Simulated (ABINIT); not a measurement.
# How the form of the self-energy moves the gap of NaCoO2 (R-3m), part 2 of 2

Wanted: the gap of NaCoO2 (R-3m) under several approximations, with cost.

ABINIT 10.8.3; PBEsol and many-body steps on it, plane waves. Known limits of the many-body steps: not at the basis limit; no spin polarisation; d states lean on the start; coarse k mesh.

So far. Step 4 (G0W0, Godby-Needs plasmon pole): The gap on the mesh goes from 0.79 eV to 1.72 eV, a correction of +0.94 eV. Step 5 (G0W0, von der Linden-Horsch plasmon pole): Against G0W0 in ABINIT (4×4×4 mesh, 43 bands, screening to 114.3 eV, Godby-Needs plasmon pole), the gap moves by +0.166 eV.

## (6) G0W0, Hybertsen-Louie plasmon pole

Level of this step: G0W0 on PBEsol, plane waves, norm-conserving pseudopotentials (ABINIT).

The input, run.abi:

```
acell 3*1.0 Angstrom
rprim 
  1.440684582185 0.831779631315 5.146655142004
  -1.440684582185 0.831779631315 5.146655142004
  0.000000000000 -1.663559262711 5.146655141991
ntypat 3
znucl 11 27 8
natom 4
typat 1 2 3 3
xred 
  0.000000000000 0.000000000000 0.000000000000
  0.500000000000 0.500000000000 0.500000000000
  0.230592940000 0.230592940000 0.230592940000
  0.769407060000 0.769407060000 0.769407060000
pp_dirpath "pseudos"
pseudos "Na.upf, Co.upf, O.upf"
ecut 42
ngkpt 4 4 4
nshiftk 1
shiftk 0 0 0
kptopt 1
chksymbreak 0
istwfk *1
occopt 1
irdwfk 1
optdriver 4
nband 43
gwcalctyp 0
ecutsigx 42
symsigma 1
nkptgw 2
kptgw 
  0.5000000000 0.2500000000 0.2500000000
  0.0000000000 0.0000000000 0.0000000000
bdgw 
  18 21
  17 21
ecuteps 4.2
irdscr 1
ppmodel 2
indata_prefix "in"
outdata_prefix "out"
tmpdata_prefix "tmp"
```

On the command line:

```sh
> OMP_NUM_THREADS=1 mpirun -n 4 abinit run.abi > log
```

Numbers of over 12 decimals in the logs are rounded to 6 here.

Log:

```text
.Version 10.8.3 of ABINIT. v10.8.2 released Aug 2026.

 Symmetries : space group R-3 m (#166); Bravais hR (rhombohedral)
[... echo of the input left out ...]
== DATASET  1 ==================================================================
-   mpi_nproc: 4, omp_nthreads: 1 (-1 if OMP is not activated)

--- !DatasetInfo
iteration_state: {dtset: 1, }
dimensions: {natom: 4, nkpt: 13, mband: 43, nsppol: 1, nspinor: 1, nspden: 1, mpw: 3268, }
cutoff_energies: {ecut:  42.0, pawecutdg:  -1.0, }
[...]
Band     E0 <VxcDFT>   SigX SigC(E0)      Z dSigC/dE  Sig(E)    E-E0       E
[...]
20   8.605 -27.282 -21.540  -2.952   0.857  -0.166 -24.890   2.392  10.998
       21   8.605 -27.282 -21.540  -2.952   0.857  -0.166 -24.890   2.392  10.998

== END DATASET(S) ==============================================================
================================================================================

 -outvars: echo values of variables after computation  --------
           etotal      0.0000000000E+00
            nband          43
             nkpt          13
          spgroup         166
 [... the other variables as echoed above ...]

 Calculation completed.
```

Elapsed: 5.5 s, on 4 MPI ranks of AMD EPYC 9R45, shared host; peak memory 1.6 GiB.

Numbers from this step:

```yaml
g0w0_gap_on_the_points_computed: 3.060 eV
starting_gap_on_the_mesh: 0.7864 eV
k_of_the_valence_top: 0.5, 0.25, 0.25
k_of_the_conduction_bottom: 0.5, 0.25, 0.25
least_direct_g0w0_gap_on_the_computed_points: 3.060 eV
```

Against G0W0 in ABINIT (4×4×4 mesh, 43 bands, screening to 114.3 eV, Godby-Needs plasmon pole), the gap moves by +1.338 eV.

## (7) One-shot Hartree-Fock

This step: one-shot Hartree-Fock on PBEsol, plane waves, norm-conserving pseudopotentials.

Edit run.abi of step 6 so:

```diff
@@ -26,4 +26,4 @@
 optdriver 4
-nband 43
-gwcalctyp 0
+nband 23
+gwcalctyp 5
 ecutsigx 42
@@ -37,5 +37,4 @@
   17 21
-ecuteps 4.2
-irdscr 1
-ppmodel 2
+ixc_sigma 40
+fftgw 31
 indata_prefix "in"
```

Log:

```text
.Version 10.8.3 of ABINIT. v10.8.2 released Aug 2026.

 Symmetries : space group R-3 m (#166); Bravais hR (rhombohedral)
[... echo of the input left out ...]
== DATASET  1 ==================================================================
-   mpi_nproc: 4, omp_nthreads: 1 (-1 if OMP is not activated)

--- !DatasetInfo
iteration_state: {dtset: 1, }
dimensions: {natom: 4, nkpt: 13, mband: 23, nsppol: 1, nspinor: 1, nspden: 1, mpw: 3268, }
cutoff_energies: {ecut:  42.0, pawecutdg:  -1.0, }
[...]
Band     E0 <VxcDFT>   SigX SigC(E0)      Z dSigC/dE  Sig(E)    E-E0       E
[...]
20   8.605 -27.282 -21.540   0.000   1.000   0.000 -21.540   5.742  14.347
       21   8.605 -27.282 -21.540   0.000   1.000   0.000 -21.540   5.742  14.347

== END DATASET(S) ==============================================================
================================================================================

 -outvars: echo values of variables after computation  --------
           etotal      0.0000000000E+00
            nband          23
             nkpt          13
          spgroup         166
 [... the other variables as echoed above ...]

 Calculation completed.
```

The job ended after 3.6 s (4 MPI ranks; peak memory 1.5 GiB).

This step gave:

| Item | Value |
| --- | --- |
| quasiparticle gap on the points computed | 14.20 eV |
| starting gap on the mesh | 0.7864 eV |
| k of the valence top | 0.5, 0.25, 0.25 |
| k of the conduction bottom | 0.5, 0.25, 0.25 |
| least direct quasiparticle gap on the computed points | 14.20 eV |

Against G0W0 in ABINIT (4×4×4 mesh, 43 bands, screening to 114.3 eV, Godby-Needs plasmon pole), the gap moves by +12.480 eV.

## (8) Side by side

Times are wall times on 4 MPI ranks of AMD EPYC 9R45, shared host, good to a factor of about two. A run's time includes the screening step that it read.

```
                                     run   mesh  bands  screening cutoff (eV)  DFT gap (eV)  gap on the mesh (eV)  direct (eV)  ε∞ used   time
          G0W0, Godby-Needs plasmon pole  4×4×4     43                  114.3         0.786                 1.722        1.722    10.24   32 s
G0W0, von der Linden-Horsch plasmon pole  4×4×4     43                  114.3         0.786                 1.888        1.888    10.24   31 s
      G0W0, Hybertsen-Louie plasmon pole  4×4×4     43                  114.3         0.786                 3.060        3.060    10.24   32 s
                   one-shot Hartree-Fock  4×4×4      -                      -         0.786                14.202       14.202        -  3.6 s
```

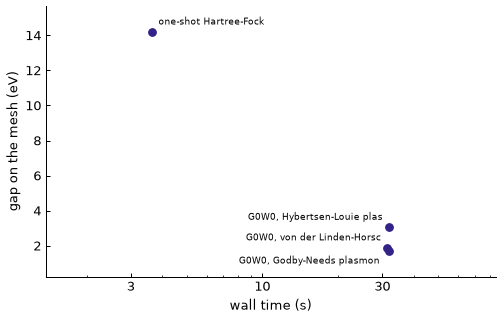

Result against wall time.

## (9) Summary of results

```yaml
g0w0_godby_needs_plasmon_pole: 1.722 eV
g0w0_von_der_linden_horsch_plasmon_pole: 1.888 eV
g0w0_hybertsen_louie_plasmon_pole: 3.060 eV
one_shot_hartree_fock: 14.202 eV
known_limits: not at the basis limit; no spin polarisation; d states lean on the start; coarse k mesh
```

What this shows: G0W0, von der Linden-Horsch plasmon pole: +0.166 eV against G0W0, Godby-Needs plasmon pole. G0W0, Hybertsen-Louie plasmon pole: +1.338 eV against G0W0, Godby-Needs plasmon pole. One-shot Hartree-Fock: +12.480 eV against G0W0, Godby-Needs plasmon pole. Bare exchange alone opens the gap to 14.20 eV; against G0W0, correlation takes back 12.48 eV. Bands and cutoff are finite, so the gap is not at the basis limit. The miss can reach some tenths of an eV and take either sign; the mesh is an error of its own. In the G0W0 runs levels were corrected at 2 k points alone, so a gap called «on the mesh» is the least over those, and an edge elsewhere would be missed. The 4×4×4 mesh is coarse for this cell, which bears on the long-range parts of exchange and screening. The runs have no spin polarisation. For a closed low-spin shell that is the natural state; where a d or f shell is open it is a constraint, and the gap is then not the crystal's own. With d states at the gap, one-shot GW leans hard on its start.

[Paths, hosts, dates, memory and timing lines, banners, echoed tables and standing remarks are left out of the program output.]

[Logs are printed without paths, hosts, clocks, repeated set-up lines and the standing remarks that a program may print on its own settings, such as how far it seeks lower states.]

[Runs of the session that timed out or met a known fault of the program may be left out.]

[Hosts, paths, dates, database ids (printed as entryN), source tags and the programs' standing remarks are cut or masked in the printed files.]

[G0W0 gaps are taken among the corrected bands and points alone; a level outside them can change the order at an edge.]

[Where the unnamed code stands beside ABINIT at settings called matched, ABINIT's density can come from a denser mesh and the files from another edition; pairs whose starting gaps differed by over 0.03 eV were left out, so agreement reads better than it is.]
